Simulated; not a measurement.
# YAlGe: properties at the relaxed cell

This session takes YAlGe and sets out to relax it again with other functionals.

Computed with an electronic-structure code (DFT PBE, scalar-relativistic, plane waves, PAW, unless a step's input says otherwise).

### Step 1. The structure to begin with

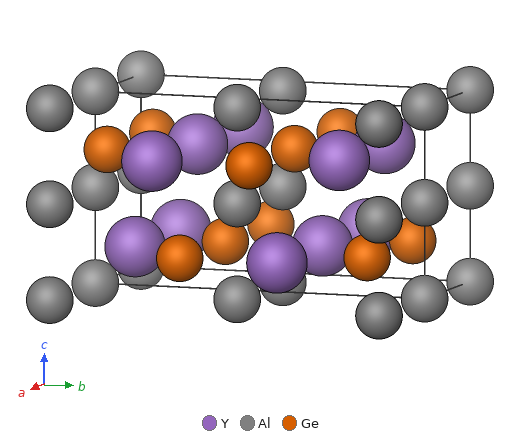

Start, viewed slightly off an axis; yttrium purple, aluminium grey, germanium orange. 2×1×1 cells are drawn. Atoms on the faces are drawn again on the opposite ones. The cell drawn here is the conventional one.

Coordinates:

```cif
data_structure
_symmetry_space_group_name_H-M 'P 1'
_symmetry_Int_Tables_number 1
_cell_length_a 5.6111
_cell_length_b 5.6111
_cell_length_c 5.7891
_cell_angle_alpha 90.000
_cell_angle_beta 90.000
_cell_angle_gamma 137.528
_cell_volume 123.07
loop_
_atom_site_label
_atom_site_type_symbol
_atom_site_fract_x
_atom_site_fract_y
_atom_site_fract_z
_atom_site_occupancy
Y1 Y 0.68990 0.31010 0.75000 1
Y2 Y 0.31010 0.68990 0.25000 1
Al1 Al 0.00000 0.00000 0.50000 1
Al2 Al 0.00000 0.00000 0.00000 1
Ge1 Ge 0.39473 0.60527 0.75000 1
Ge2 Ge 0.60527 0.39473 0.25000 1
```

This cell was relaxed beforehand with the same method: volume 20.51 Å³/atom, gap on the mesh none (metal).

### Step 2. The cell under PBEsol

Input file input.yaml:

```yaml
crystal:
  lattice:
    - [2.0323917075, -5.2301019397, 0.0]
    - [2.0323917075, 5.2301019397, 0.0]
    - [0.0, 0.0, 5.7891080375]
  atoms:
    - { symbol: "Y", position: [0.6898957715, 0.3101042285, 0.75] }
    - { symbol: "Y", position: [0.3101042285, 0.6898957715, 0.25] }
    - { symbol: Al, position: [0.0, 0.0, 0.5] }
    - { symbol: Al, position: [0.0, 0.0, 0.0] }
    - { symbol: Ge, position: [0.3947309142, 0.6052690858, 0.75] }
    - { symbol: Ge, position: [0.6052690858, 0.3947309142, 0.25] }
basis:
  ecutwfc: 420
kpoints:
  mp_grid: { grid: [10, 10, 6] }
hamiltonian:
  xc: pbesol
scf:
  occupations: { method: gaussian, width: 0.1 }
output:
  forces: true
  stress: true
  eigenvalues: true
relax:
  adjacent_minimum: "off"
  f_tol: 0.005
  max_steps: 50
  cell: { stress_tol: 0.05 }
```

Output:

```text
Warning: RAYON_NUM_THREADS=1 ignored (pool sized by the plan → 1); use --threads N
Engine: dft, x86_64-unknown-linux-gnu
Pseudopotentials: kind: paw
Pseudopotential: Y, paw, valence charge 11, recommended cutoff 420 eV (normal), Y.paw
Pseudopotential: Al, paw, valence charge 3, recommended cutoff 420 eV (normal), Al.paw
Pseudopotential: Ge, paw, valence charge 14, recommended cutoff 420 eV (normal), Ge.paw
Functional definition: PBEsol
  exchange = pbesol_x
  correlation = pbesol_c
Crystal: 6 atoms, lattice volume = 123.072 Å³
Basis set: ecut = 420 eV, 2429 PW (Γ), exchange–correlation on 80×80×80 points (8 copies of the dense FFT grid, shifted against one another)
Bands: 34, of which v1, the nominal top of the filled ones, is band 28 counted from 1 (27 counted from 0)
Symmetry: 8 space group operations
Space group: Cmcm (ITA 63), of the structure as read, at distance tolerance 5.0e-5 Å
k-points: 124 of 600
Non-local potential: Y, projectors of the file, l = 0: 3, l = 1: 2, l = 2: 2, l = 3: 1
Non-local potential: Al, projectors of the file, l = 0: 2, l = 1: 2, l = 2: 1
Non-local potential: Ge, projectors of the file, l = 0: 2, l = 1: 2, l = 2: 3, l = 3: 1
PAW form: soft (Blöchl's): semilocal exchange-correlation on the pseudo side does not see the compensation charge
PAW frozen core: Y, regenerated for the run's functional, and the local potential with it (the file was generated under x = pbe(κ = 0.804, μ = 0.2195149727645171), c = pbe(β = 0.06672455060314922))
PAW frozen core: Al, regenerated for the run's functional, and the local potential with it (the file was generated under x = pbe(κ = 0.804, μ = 0.2195149727645171), c = pbe(β = 0.06672455060314922))
PAW frozen core: Ge, regenerated for the run's functional, and the local potential with it (the file was generated under x = pbe(κ = 0.804, μ = 0.2195149727645171), c = pbe(β = 0.06672455060314922))
PAW one-centre angular grid: Y, 590 points (default); XC on 64 Gauss nodes
PAW one-centre angular grid: Al, 110 points (default); XC on 64 Gauss nodes
PAW one-centre angular grid: Ge, 590 points (default); XC on 64 Gauss nodes
Initial density: superposition of atomic densities (neutral atoms: chi_scale 0, normalization atom), corrected by the library's trained network
Initial wavefunctions: pseudopotential atomic-orbital guess
Functional: x = pbesol(κ = 0.804, μ = 0.12345679012345678), c = pbesol(β = 0.046)
SCF iter   1: F=—  HF=-17150.562292 eV  |F-HF|=—  |Δ(HF+E_count)|=         —  Δρ=2.63e-3  dr2=8.24e-3  ethr=1.77e-3  ⟨swp⟩=6.1  Hψ=18030  notcnv=0
preconditioner: auto → Kerker (q_TF=auto, 2.393 Å⁻¹)  [metal: Δε(μ)=0.030 eV  Ē_g=17.912 eV  σ=0.100 eV  W_gap=0.17  n_scr=26 (ndim 8)  ℏωp=24.1 eV  f_vac=0.000  D(μ)=1.77/eV (n_scr^D=4)]
SCF iter   2: F=—  HF=-17150.560947 eV  |F-HF|=—  |Δ(HF+E_count)|=   1.35e-3  Δρ=1.56e-3  dr2=3.36e-3  ethr=1.47e-5  ⟨swp⟩=2.5  Hψ=8327  notcnv=0
SCF iter   3: F=—  HF=-17150.560466 eV  |F-HF|=—  |Δ(HF+E_count)|=   4.80e-4  Δρ=3.90e-4  dr2=2.46e-4  ethr=6.00e-6  ⟨swp⟩=2.0  Hψ=5226  notcnv=0
SCF iter   4: F=—  HF=-17150.560333 eV  |F-HF|=—  |Δ(HF+E_count)|=   1.33e-4  Δρ=1.42e-4  dr2=2.48e-5  ethr=4.39e-7  ⟨swp⟩=2.0  Hψ=7268  notcnv=0
SCF iter   5: F=—  HF=-17150.560333 eV  |F-HF|=—  |Δ(HF+E_count)|=   1.18e-8  Δρ=3.50e-5  dr2=1.34e-6  ethr=4.44e-8  ⟨swp⟩=2.0  Hψ=7270  notcnv=0
SCF iter   6: F=—  HF=-17150.560332 eV  |F-HF|=—  |Δ(HF+E_count)|=   8.44e-7  Δρ=9.88e-6  dr2=1.51e-7  ethr=2.40e-9  ⟨swp⟩=2.0  Hψ=7260  notcnv=0
SCF iter   7: F=-17150.560332 eV  HF=-17150.560332 eV  |F-HF|=1.43e-9  |Δ(HF+E_count)|=   3.14e-8  Δρ=1.26e-6  dr2=3.33e-9  ethr=1.79e-10  ⟨swp⟩=7.8  Hψ=15318  notcnv=0
SCF 1 converged in 7 iterations: F = -17150.560332 eV  dr2 = 3.33e-9
relax step   1: F+E_penalty+E_count = -17150.56033206 eV  Δ(F+E_penalty+E_count) = +0.000e0 eV  max|allowed force component| = 1.163e-2 eV/Å  Δτ_max = 0.0000 Å  P = -2.829 GPa  Ω = 123.072 Å³  (7 SCF iters, dr2 threshold 1.00e-7 eV, accepted)
Crystal: 6 atoms, lattice volume = 115.828 Å³
Basis set: ecut = 420 eV, 2265 PW (Γ), exchange–correlation on 80×80×80 points (8 copies of the dense FFT grid, shifted against one another)
Initial density: handed on by an earlier stage of this run
Initial wavefunctions: those handed on with the density
iter 1 solved again at ethr=5.82e-5 eV; its pass at ethr=3.10e-3 eV (dr2=3.26e-2 eV) is discarded
SCF iter   1: F=—  HF=-17150.582528 eV  |F-HF|=—  |Δ(HF+E_count)|=         —  Δρ=3.01e-3  dr2=3.27e-2  ethr=5.82e-5  ⟨swp⟩=1.0  Hψ=23901  notcnv=0
preconditioner: auto → Kerker (q_TF=auto, 2.417 Å⁻¹)  [metal: Δε(μ)=0.015 eV  Ē_g=17.978 eV  σ=0.100 eV  W_gap=0.08  n_scr=22 (ndim 8)  ℏωp=24.9 eV  f_vac=0.000  D(μ)=1.79/eV (n_scr^D=8)]
SCF iter   2: F=—  HF=-17150.576518 eV  |F-HF|=—  |Δ(HF+E_count)|=   6.01e-3  Δρ=1.72e-3  dr2=1.09e-2  ethr=5.82e-5  ⟨swp⟩=1.7  Hψ=4387  notcnv=0
SCF iter   3: F=—  HF=-17150.573913 eV  |F-HF|=—  |Δ(HF+E_count)|=   2.61e-3  Δρ=6.36e-4  dr2=4.91e-4  ethr=1.94e-5  ⟨swp⟩=2.8  Hψ=7435  notcnv=0
SCF iter   4: F=—  HF=-17150.573494 eV  |F-HF|=—  |Δ(HF+E_count)|=   4.19e-4  Δρ=1.89e-4  dr2=6.24e-5  ethr=8.77e-7  ⟨swp⟩=2.0  Hψ=7442  notcnv=0
SCF iter   5: F=—  HF=-17150.573489 eV  |F-HF|=—  |Δ(HF+E_count)|=   4.34e-6  Δρ=4.63e-5  dr2=1.85e-6  ethr=1.11e-7  ⟨swp⟩=2.3  Hψ=6055  notcnv=0
SCF iter   6: F=-17150.573489 eV  HF=-17150.573489 eV  |F-HF|=2.00e-8  |Δ(HF+E_count)|=   8.41e-7  Δρ=7.08e-6  dr2=4.65e-8  ethr=1.07e-9  ⟨swp⟩=6.3  Hψ=16436  notcnv=0
the search or the solves at the SCF's close seem to have found levels that the self-consistency loop had missed (the run counts 1). By its estimate they hold under 1e-12 electrons; where the run keeps them, the occupations were computed again with them
SCF 2 converged in 6 iterations: F = -17150.573489 eV  dr2 = 4.65e-8
relax step   2: F+E_penalty+E_count = -17150.57348853 eV  Δ(F+E_penalty+E_count) = -1.316e-2 eV  max|allowed force component| = 1.248e-1 eV/Å  Δτ_max = 0.0202 Å  P = +2.446 GPa  Ω = 115.828 Å³  energy of the carried Pulay correction = +1.179e-3 eV  (6 SCF iters, dr2 threshold 6.00e-7 eV, accepted)
Crystal: 6 atoms, lattice volume = 119.093 Å³
Basis set: ecut = 420 eV, 2341 PW (Γ), exchange–correlation on 80×80×80 points (8 copies of the dense FFT grid, shifted against one another)
iter 1 solved again at ethr=1.52e-5 eV; its pass at ethr=3.10e-3 eV (dr2=8.48e-3 eV) is discarded
SCF iter   1: F=—  HF=-17150.601431 eV  |F-HF|=—  |Δ(HF+E_count)|=         —  Δρ=1.67e-3  dr2=8.49e-3  ethr=1.52e-5  ⟨swp⟩=1.0  Hψ=22633  notcnv=0
preconditioner: auto → Kerker (q_TF=auto, 2.406 Å⁻¹)  [metal: Δε(μ)=0.018 eV  Ē_g=18.022 eV  σ=0.100 eV  W_gap=0.10  n_scr=26 (ndim 8)  ℏωp=24.5 eV  f_vac=0.000  D(μ)=1.72/eV (n_scr^D=4)]
SCF iter   2: F=—  HF=-17150.599871 eV  |F-HF|=—  |Δ(HF+E_count)|=   1.56e-3  Δρ=9.55e-4  dr2=2.85e-3  ethr=1.52e-5  ⟨swp⟩=1.7  Hψ=4375  notcnv=0
SCF iter   3: F=—  HF=-17150.599187 eV  |F-HF|=—  |Δ(HF+E_count)|=   6.85e-4  Δρ=3.27e-4  dr2=1.27e-4  ethr=5.09e-6  ⟨swp⟩=2.6  Hψ=7265  notcnv=0
SCF iter   4: F=—  HF=-17150.599089 eV  |F-HF|=—  |Δ(HF+E_count)|=   9.74e-5  Δρ=1.00e-4  dr2=1.85e-5  ethr=2.28e-7  ⟨swp⟩=2.0  Hψ=7441  notcnv=0
SCF iter   5: F=—  HF=-17150.599084 eV  |F-HF|=—  |Δ(HF+E_count)|=   5.12e-6  Δρ=2.51e-5  dr2=6.13e-7  ethr=3.31e-8  ⟨swp⟩=2.9  Hψ=7280  notcnv=0
SCF iter   6: F=-17150.599084 eV  HF=-17150.599084 eV  |F-HF|=4.75e-9  |Δ(HF+E_count)|=   2.72e-7  Δρ=3.64e-6  dr2=1.38e-8  ethr=1.07e-9  ⟨swp⟩=5.7  Hψ=16053  notcnv=0
SCF 3 converged in 6 iterations: F = -17150.599084 eV  dr2 = 1.38e-8
relax step   3: F+E_penalty+E_count = -17150.59908377 eV  Δ(F+E_penalty+E_count) = -2.560e-2 eV  max|allowed force component| = 1.165e-2 eV/Å  Δτ_max = 0.0186 Å  P = -0.146 GPa  Ω = 119.093 Å³  energy of the carried Pulay correction = +6.390e-4 eV  (6 SCF iters, dr2 threshold 6.00e-7 eV, accepted)
Crystal: 6 atoms, lattice volume = 118.913 Å³
iter 1 solved again at ethr=8.17e-8 eV; its pass at ethr=3.10e-3 eV (dr2=4.58e-5 eV) is discarded
SCF iter   1: F=—  HF=-17150.599281 eV  |F-HF|=—  |Δ(HF+E_count)|=         —  Δρ=1.51e-4  dr2=4.71e-5  ethr=8.17e-8  ⟨swp⟩=2.0  Hψ=20425  notcnv=0
preconditioner: auto → Kerker (q_TF=auto, 2.406 Å⁻¹)  [metal: Δε(μ)=0.021 eV  Ē_g=17.990 eV  σ=0.100 eV  W_gap=0.12  n_scr=26 (ndim 8)  ℏωp=24.6 eV  f_vac=0.000  D(μ)=1.74/eV (n_scr^D=4)]
SCF iter   2: F=—  HF=-17150.599284 eV  |F-HF|=—  |Δ(HF+E_count)|=   2.69e-6  Δρ=8.75e-5  dr2=1.61e-5  ethr=8.17e-8  ⟨swp⟩=1.2  Hψ=4258  notcnv=0
SCF iter   3: F=—  HF=-17150.599279 eV  |F-HF|=—  |Δ(HF+E_count)|=   4.25e-6  Δρ=1.96e-5  dr2=4.05e-7  ethr=2.87e-8  ⟨swp⟩=2.2  Hψ=6820  notcnv=0
SCF iter   4: F=-17150.599279 eV  HF=-17150.599279 eV  |F-HF|=4.25e-8  |Δ(HF+E_count)|=   3.57e-7  Δρ=7.65e-6  dr2=8.35e-8  ethr=1.87e-10  ⟨swp⟩=5.1  Hψ=17457  notcnv=0
SCF 4 converged in 4 iterations: F = -17150.599279 eV  dr2 = 8.35e-8
relax step   4: F+E_penalty+E_count = -17150.59927887 eV  Δ(F+E_penalty+E_count) = -1.951e-4 eV  max|allowed force component| = 5.732e-3 eV/Å  Δτ_max = 0.0019 Å  P = -0.016 GPa  Ω = 118.913 Å³  energy of the carried Pulay correction = +6.685e-4 eV  (4 SCF iters, dr2 threshold 1.04e-7 eV, accepted)
Crystal: 6 atoms, lattice volume = 118.887 Å³
Basis set: ecut = 420 eV, 2333 PW (Γ), exchange–correlation on 80×80×80 points (8 copies of the dense FFT grid, shifted against one another)
iter 1 solved again at ethr=7.74e-8 eV; its pass at ethr=3.10e-3 eV (dr2=4.33e-5 eV) is discarded
SCF iter   1: F=—  HF=-17150.599308 eV  |F-HF|=—  |Δ(HF+E_count)|=         —  Δρ=1.54e-4  dr2=4.52e-5  ethr=7.74e-8  ⟨swp⟩=2.2  Hψ=19242  notcnv=0
preconditioner: auto → Kerker (q_TF=auto, 2.407 Å⁻¹)  [metal: Δε(μ)=0.023 eV  Ē_g=17.992 eV  σ=0.100 eV  W_gap=0.13  n_scr=26 (ndim 8)  ℏωp=24.6 eV  f_vac=0.000  D(μ)=1.73/eV (n_scr^D=4)]
SCF iter   2: F=—  HF=-17150.599312 eV  |F-HF|=—  |Δ(HF+E_count)|=   3.76e-6  Δρ=8.86e-5  dr2=1.54e-5  ethr=7.74e-8  ⟨swp⟩=1.1  Hψ=4239  notcnv=0
SCF iter   3: F=—  HF=-17150.599307 eV  |F-HF|=—  |Δ(HF+E_count)|=   4.94e-6  Δρ=1.96e-5  dr2=6.53e-7  ethr=2.76e-8  ⟨swp⟩=2.0  Hψ=7273  notcnv=0
SCF iter   4: F=—  HF=-17150.599306 eV  |F-HF|=—  |Δ(HF+E_count)|=   8.16e-7  Δρ=7.78e-6  dr2=1.30e-7  ethr=1.17e-9  ⟨swp⟩=2.0  Hψ=7408  notcnv=0
SCF iter   5: F=—  HF=-17150.599306 eV  |F-HF|=—  |Δ(HF+E_count)|=   3.15e-8  Δρ=3.35e-6  dr2=1.04e-8  ethr=2.32e-10  ⟨swp⟩=2.0  Hψ=5444  notcnv=0
SCF iter   6: F=-17150.599306 eV  HF=-17150.599306 eV  |F-HF|=1.96e-10  |Δ(HF+E_count)|=   3.05e-9  Δρ=4.65e-7  dr2=3.55e-10  ethr=3.67e-12  ⟨swp⟩=4.0  Hψ=14909  notcnv=0
SCF 5 converged in 6 iterations: F = -17150.599306 eV  dr2 = 3.55e-10
relax step   5: F+E_penalty+E_count = -17150.59930604 eV  Δ(F+E_penalty+E_count) = -2.718e-5 eV  max|allowed force component| = 2.071e-3 eV/Å  Δτ_max = 0.0021 Å  P = -0.001 GPa  Ω = 118.887 Å³  energy of the carried Pulay correction = +6.726e-4 eV  (6 SCF iters, dr2 threshold 2.05e-9 eV, accepted)
Initial wavefunctions: pseudopotential atomic-orbital guess (no wavefunctions were taken with the density)
iter 1 solved again at ethr=4.99e-8 eV; its pass at ethr=3.10e-3 eV (dr2=2.79e-5 eV) is discarded
SCF iter   1: F=—  HF=-17150.598694 eV  |F-HF|=—  |Δ(HF+E_count)|=         —  Δρ=1.77e-5  dr2=5.38e-8  ethr=4.99e-8  ⟨swp⟩=3.2  Hψ=28583  notcnv=0
SCF iter   2: F=—  HF=-17150.598704 eV  |F-HF|=—  |Δ(HF+E_count)|=   1.06e-5  Δρ=1.30e-5  dr2=7.64e-8  ethr=9.61e-11  ⟨swp⟩=2.0  Hψ=7563  notcnv=0
SCF iter   3: F=—  HF=-17150.598704 eV  |F-HF|=—  |Δ(HF+E_count)|=   3.13e-8  Δρ=5.02e-6  dr2=1.15e-8  ethr=9.61e-11  ⟨swp⟩=2.0  Hψ=6976  notcnv=0
SCF iter   4: F=—  HF=-17150.598704 eV  |F-HF|=—  |Δ(HF+E_count)|=   1.90e-9  Δρ=5.78e-7  dr2=3.24e-10  ethr=2.05e-11  ⟨swp⟩=2.0  Hψ=7414  notcnv=0
SCF iter   5: F=-17150.598704 eV  HF=-17150.598704 eV  |F-HF|=7.28e-12  |Δ(HF+E_count)|=  2.80e-10  Δρ=8.50e-8  dr2=5.54e-12  ethr=1.00e-12  ⟨swp⟩=4.5  Hψ=15728  notcnv=0
SCF 6 converged in 5 iterations: F = -17150.598704 eV  dr2 = 5.54e-12
relax step   6: F+E_penalty+E_count = -17150.59870430 eV  Δ(F+E_penalty+E_count) = +6.017e-4 eV  max|allowed force component| = 2.061e-3 eV/Å  Δτ_max = 0.0000 Å  P = -0.006 GPa  Ω = 118.887 Å³  stress off target by 9.86e-3 GPa  SCF on the basis re-selected at this cell (its energy is not comparable with the rows above)  (5 SCF iters)
basis re-selected at this cell: Δ(F+E_penalty+E_count) = +6.017e-4 eV, ΔP = -0.005 GPa vs the last step (what re-selecting the basis moved, of the pressure what is left beyond the Pulay correction that the steps carried, after the strain that the cell walked since its last selection, with what the two solves' SCF thresholds leave and, on support functions, any second-order correction that the steps lacked; it is no measure of the basis error at this ecutwfc). This SCF's stress stands 9.86e-3 GPa from its target on what of the cell is left free (relax.cell.stress_tol is 5.00e-2 GPa) and its largest allowed force component is 2.06e-3 eV/Å (relax.f_tol is 5.00e-3 eV/Å): within both
SCF converged after 5 iterations
Free energy (F): -17150.598704 eV
Harris-Foulkes:  -17150.598704 eV  (|F-HF|=7.28e-12)
Internal energy: -17150.590049 eV  (E = F + TS)
E sigma→0 (E₀):  -17150.594377 eV
Entropy (-TS):   -0.008655 eV (-1.443 meV/atom)
Fermi energy:    10.917360 eV
--- Per-component energies (eV) ---
  E_band       = -387.740997
  E_kinetic    = 886.164023
  E_local      = -6095.241613  (includes V_loc(G=0)·N_el)
  E_nonlocal   = 963.213103
  E_hartree    = 2595.912296
  E_xc         = -577.093460
  E_vxc        = -590.706979  (∫ρ·V_xc dr)
  E_paw        = -10414.438624  (= ΣΔE_a)
  E_vpaw       = -742.994835  (= ΣTr[D̂ρ^β])
  E_aug_tail   = 0.000573  (compensation charges beyond the density's cutoff)
  E_ewald      = -4511.278042
  E_core_change = 2.171696  (= ΣΔE_core)
  E_smearing   = -0.008655  (= −TS)
  E_closure    = -0.000000  (closes the sum)
  Σ components = -17150.598704   (vs F -17150.598704, Δ=0.00e0)
--- Forces (eV/Å), atoms counted from 1 ---
  atom   1  Y      0.00000000     0.00206139     0.00000000
  atom   2  Y      0.00000000    -0.00206139     0.00000000
  atom   3  Al     0.00000000     0.00000000     0.00000000
  atom   4  Al     0.00000000     0.00000000    -0.00000000
  atom   5  Ge     0.00000000    -0.00070328     0.00000000
  atom   6  Ge     0.00000000     0.00070328     0.00000000
  max |Σ_I F_I| component: 1.97e-31 eV/Å
--- Stress (GPa, compression-positive) ---
       -0.009055       0.000000       0.000000
        0.000000      -0.009864       0.000000
        0.000000       0.000000       0.001267
  P = ⅓ Tr σ = -0.0059 GPa (-0.059 kbar)
--- Band table (eV; the first three rows and the last of 124) ---
  k-point 0: bands = ["-31.2826", "-31.2509", "-13.1714", "-13.1584", "-13.1580", "-13.1562", "-13.1511", "-13.1476", "-13.1230", "-13.1195", "-13.1118", "-13.1043", "-11.5055", "-11.4166", "-11.4131", "-11.3089", "-11.2314", "-11.2068", "-0.0794", "2.1331", "5.8625", "7.3313", "8.2041", "8.5431", "9.0501", "9.1908", "9.2294", "10.1524", "11.7090", "12.0933", "13.2067", "13.2083", "13.7855", "13.9460"]
  k-point 1: bands = ["-31.2805", "-31.2530", "-13.1717", "-13.1603", "-13.1586", "-13.1569", "-13.1503", "-13.1475", "-13.1221", "-13.1187", "-13.1135", "-13.1039", "-11.5005", "-11.4254", "-11.4005", "-11.3019", "-11.2416", "-11.2135", "0.0423", "1.9424", "5.9687", "7.4530", "8.2656", "8.4427", "8.7503", "9.0860", "9.8591", "9.8918", "11.6592", "12.2615", "12.8480", "13.2882", "13.5109", "13.6783"]
  k-point 2: bands = ["-31.2746", "-31.2588", "-13.1716", "-13.1648", "-13.1593", "-13.1582", "-13.1488", "-13.1474", "-13.1208", "-13.1164", "-13.1150", "-13.1052", "-11.4879", "-11.4465", "-11.3647", "-11.2830", "-11.2716", "-11.2319", "0.3873", "1.4669", "6.3134", "7.5195", "7.9695", "8.4613", "8.7852", "9.3065", "9.4545", "10.2434", "11.8031", "11.9841", "12.6451", "12.7393", "13.1894", "14.2319"]
  k-point 123: bands = ["-31.2665", "-31.2665", "-13.1682", "-13.1682", "-13.1532", "-13.1532", "-13.1500", "-13.1500", "-13.1236", "-13.1236", "-13.1095", "-13.1095", "-11.5020", "-11.5020", "-11.2962", "-11.2962", "-11.2640", "-11.2640", "1.3708", "1.3708", "5.2855", "5.2855", "9.1219", "9.1219", "9.4145", "9.4145", "10.5174", "10.5174", "12.1859", "12.1859", "12.2462", "12.2462", "13.0093", "13.0093"]
--- Relaxed structure (5 steps of the walk, 5 accepted, 1 SCFs on fresh bases) ---
  F+E_penalty+E_count = -17150.59870430 eV   max|allowed force component| = 2.061e-3 eV/Å   (the final SCF, on the basis selected at the relaxed cell)
  cell:  # Å, volume = 118.8871 Å³
    - [2.0117385872746496, -5.160513519044171, 0.0]
    - [2.0117385872746496, 5.160513519044171, 0.0]
    - [0.0, 0.0, 5.72585545689485]
  atoms:
    - { symbol: Y, position: [0.6908644492050108, 0.3091355507949892, 0.7500000000000001] }
    - { symbol: Y, position: [0.3091355507949892, 0.6908644492050108, 0.25] }
    - { symbol: Al, position: [1.1056020806586883e-19, -1.1056020806586868e-19, 0.5] }
    - { symbol: Al, position: [1.1056020806586912e-19, -1.105602080658684e-19, 2.7219420917606236e-126] }
    - { symbol: Ge, position: [0.3949616504129242, 0.605038349587076, 0.7500000000000001] }
    - { symbol: Ge, position: [0.605038349587076, 0.3949616504129242, 0.25] }
```

Run time: 93 s. Hardware: 1 thread of an x86-64 CPU, shared host; peak memory 0.75 GiB.

Step by step:

| step | energy from step 1 (eV/cell) | largest force component (eV/Å) | pressure (GPa) | volume (Å³) |
| --- | --- | --- | --- | --- |
| 1 | 0.0000 | 0.0116 | -2.83 | 123.07 |
| 2 | -0.0132 | 0.1248 | 2.45 | 115.83 |
| 3 | -0.0388 | 0.0116 | -0.15 | 119.09 |
| 4 | -0.0389 | 0.0057 | -0.02 | 118.91 |
| 5 | -0.0390 | 0.0021 | 0.00 | 118.89 |
| 6 | -0.0384 | 0.0021 | -0.01 | 118.89 |

Step 1 is the start. Step 6 repeats the geometry before it on a plane-wave basis chosen anew for that cell, so its energy need not be comparable with the rows above.

Lengths and angles in the start's conventional setting:

|  | before | after | change |
| --- | --- | --- | --- |
| a (Å) | 4.065 | 4.023 | -1.0 % |
| b (Å) | 10.460 | 10.321 | -1.3 % |
| c (Å) | 5.789 | 5.726 | -1.1 % |
| volume (Å³/atom) | 20.51 | 19.81 | -3.4 % |
| shortest distance (Å) | 2.727 | 2.697 | -1.1 % |
| space group (0.01 Å) | Cmcm | Cmcm | same |

The run keeps the 8 symmetry operations of the start, so it could not have lowered the symmetry.

[end of part 1 of 2]
